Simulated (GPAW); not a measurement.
# Two attempts at H2O (water)

Aim: the charge distribution of H2O (water) at RPBE/real-space grid (scalar-relativistic datasets).

Program for the calculation: GPAW 26.7.0.

5 further runs of the same task are left out: 1 for a known fault of the program, 1 that didn't finish, 3 set aside as unsound or not needed. Runs told in other sessions of the task aren't counted.

**Experimental background.**

From NIST CCCBDB, for the gas: dipole moment 1.85 D.

The results are compared with them further down.

## Step 1: The molecule

H2O has 3 atoms, charge 0, and is taken as a singlet. SMILES: `O`. Geometry: relaxed at PBE0-D4/def2-TZVP.

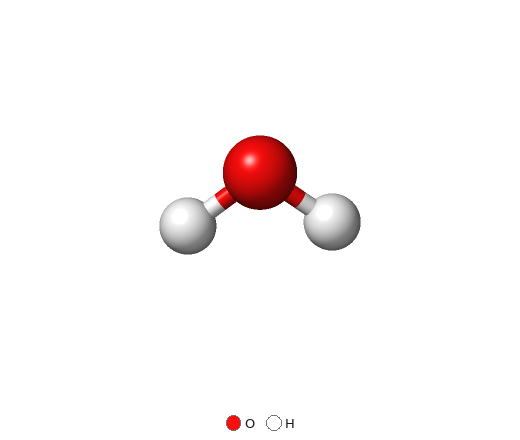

Viewed from a chosen angle; oxygen red, hydrogen white.

## Step 2: Try one

gs.py

```python
import numpy as np
from ase import Atoms
from ase.units import Debye
from gpaw import GPAW

mol = Atoms(["O", "H", "H"],
    positions=[[ -0.302700,   0.200200,  -0.140600],
               [ -0.264240,   0.217610,  -0.117805],
               [ -0.163800,  -0.748600,  -0.174700]])
mol.center(vacuum=4.5)

dft = GPAW(mode="fd", h=0.2, xc="RPBE", maxiter=86, txt="-")
mol.calc = dft

energy = mol.get_potential_energy()
print(f"Energy: {energy:.5f} eV")
forces = mol.get_forces()
print("Forces (eV/Ang)")
for symbol, f in zip(mol.symbols, forces):
    print(f'{symbol:2} {f[0]:9.4f} {f[1]:9.4f} {f[2]:9.4f}')
dipole = mol.get_dipole_moment() / Debye
print(f"Dipole                  {np.linalg.norm(dipole):.3f} D")
homo, lumo = dft.get_homo_lumo()
print(f"HOMO = {homo:.3f} eV")
print(f"LUMO                    {lumo:.3f} eV")
print(f"Gap = {lumo - homo:.3f} eV")
```

The run is started by

```console
$ python3 gs.py
```

What it wrote:

```text
[...]
Number of symmetries: 1
[...]
  Number of IBZ points: 1
[...]
Spin-components: 1 (collinear spins)
Bands:           6
[...]
  Valence electrons: 8.0
[...]
  Grid points: [44 48 44]
  Charge: 0.0  # |e|
[...]
    cutoffs:
[...]
occupation numbers:
  # Zero width
[...]
xc functional:
  name: RPBE with 2 nearest neighbor stencil
[...]
|iter     |     time |      energy | eigst |  dens |
[...]
|iter:   1| 00:00:00 |  115.148413 | +1.96 |       |
[...]
|iter:  13| 00:00:04 |  142.388336c| -7.46c| -5.10c|
Converged in 13 steps
[...]
Energy contributions relative to reference atoms: (reference = -2068.317066)
Energy contributions:
  Kinetic:         250.052688
  Coulomb:         -75.797254
  Zero:              5.641409
  External:          0.000000
  Xc:              -37.508508
  Entropy:           0.000000
  Spinorbit:         0.000000
  ----------------------------
  Free energy:     142.388336
  Extrapolated:    142.388336
dipole moment: (0.127314, -0.296987, 0.033630)  # |e|*Ang
Fermi level: -5.135
Eigenvalues  # (at kpt = [0.000, 0.000, 0.000])
| band index |      eig [eV] | occ [0-2] |
|------------|---------------|-----------|
|          0 |       -32.156 |     2.000 |
|          1 |       -13.572 |     2.000 |
|          2 |        -9.195 |     2.000 |
|          3 |        -9.141 |     2.000 |
|          4 |        -1.129 |     0.000 |
|          5 |         1.310 |     0.000 |
Gap: 8.012 eV
Transition (v -> c):
[...]
Forces (eV/Ang)
O  -111.6726  -71.9764  -68.7864
H   113.2882   70.5916   68.7206
H    -0.9124    0.6155   -0.4250
Dipole                  1.560 D
HOMO = -9.141 eV
LUMO                    -1.129 eV
Gap = 8.012 eV
```

Run time: 4.2 s. Hardware: 1 thread of Intel Xeon 6975P-C (Granite Rapids), shared host; peak memory 0.26 GiB.

## Step 3: Diagnosis

The program ended normally, but the settings are unsound, so its numbers aren't properties of the molecule.

Cause: two atoms lie on top of or far too near each other. As the program read them, the closest atoms are 0.05 Å apart, against 0.96 Å in the sound input.

## Step 4: The mended input

run_sp.py

```python
import numpy as np
from ase import Atoms
from ase.units import Bohr, Debye
from gpaw import GPAW

positions_bohr = np.array(
              [[ -0.572020,   0.378323,  -0.265695],
               [  0.881557,   1.036326,   0.595831],
               [ -0.309537,  -1.414649,  -0.330135]])
atoms = Atoms(['O', 'H', 'H'], positions=positions_bohr * Bohr)
atoms.center(vacuum=4.5)

calc = GPAW(mode='fd', maxiter=100, xc='RPBE', h=0.2, txt='-')
atoms.calc = calc

energy = atoms.get_potential_energy()
print(f'Energy                  {energy:.5f} eV')
forces = atoms.get_forces()
print('Forces (eV/Ang)')
for symbol, f in zip(atoms.symbols, forces):
    print(f'{symbol:2} {f[0]:9.4f} {f[1]:9.4f} {f[2]:9.4f}')
dipole = atoms.get_dipole_moment() / Debye
print(f'Dipole                  {np.linalg.norm(dipole):.3f} D')
homo, lumo = calc.get_homo_lumo()
print(f'HOMO = {homo:.3f} eV')
print(f'LUMO: {lumo:.3f} eV')
print(f'Gap                     {lumo - homo:.3f} eV')
```

The run is started by

```console
$ python3 run_sp.py
```

What it wrote:

```text
[...]
Number of symmetries: 1
[...]
  Number of IBZ points: 1
[...]
Spin-components: 1 (collinear spins)
Bands:           6
[...]
  Valence electrons: 8.0
[...]
  Grid points: [48 52 48]
  Charge: 0.0  # |e|
[...]
    cutoffs:
[...]
occupation numbers:
  # Zero width
[...]
xc functional:
  name: RPBE with 2 nearest neighbor stencil
[...]
|iter     |     time |      energy | eigst |  dens |
[...]
|iter:   1| 00:00:01 |  -16.205194 | +1.15 |       |
[...]
|iter:  12| 00:00:05 |  -14.301804c| -7.67c| -5.43c|
Converged in 12 steps
[...]
Energy contributions relative to reference atoms: (reference = -2068.317066)
Energy contributions:
  Kinetic:          17.355517
  Coulomb:         -19.759210
  Zero:              0.639815
  External:          0.000000
  Xc:              -12.537926
  Entropy:           0.000000
  Spinorbit:         0.000000
  ----------------------------
  Free energy:     -14.301804
  Extrapolated:    -14.301804
dipole moment: (0.288781, -0.190470, 0.134196)  # |e|*Ang
Fermi level: -4.076
Eigenvalues  # (at kpt = [0.000, 0.000, 0.000])
| band index |      eig [eV] | occ [0-2] |
|------------|---------------|-----------|
|          0 |       -25.383 |     2.000 |
|          1 |       -13.212 |     2.000 |
|          2 |        -9.310 |     2.000 |
|          3 |        -7.229 |     2.000 |
|          4 |        -0.923 |     0.000 |
|          5 |         0.742 |     0.000 |
Gap: 6.306 eV
Transition (v -> c):
[...]
Forces (eV/Ang)
O    -0.6586    0.3622   -0.2655
H     0.4985    0.1655    0.2829
H     0.1063   -0.5497    0.0033
Dipole                  1.782 D
HOMO = -7.229 eV
LUMO: -0.923 eV
Gap                     6.306 eV
```

It took 4.9 s on 1 thread of Intel Xeon 6975P-C (Granite Rapids), shared host; peak memory 0.3 GiB.

## Step 5: Results

At RPBE/real-space grid (scalar-relativistic datasets):

| quantity | value |
| --- | --- |
| energy as printed (from the program's reference atoms) | -14.3018 eV |
| dipole moment | 1.78 D |
| HOMO energy | -7.23 eV |
| LUMO energy | -0.92 eV |
| HOMO–LUMO gap | 6.31 eV |

In words: The first attempt's energy was +156.690 eV off this one. Experiment gives 1.85 D for the dipole moment (NIST CCCBDB), so the computed value is 0.07 D (4 %) too low.
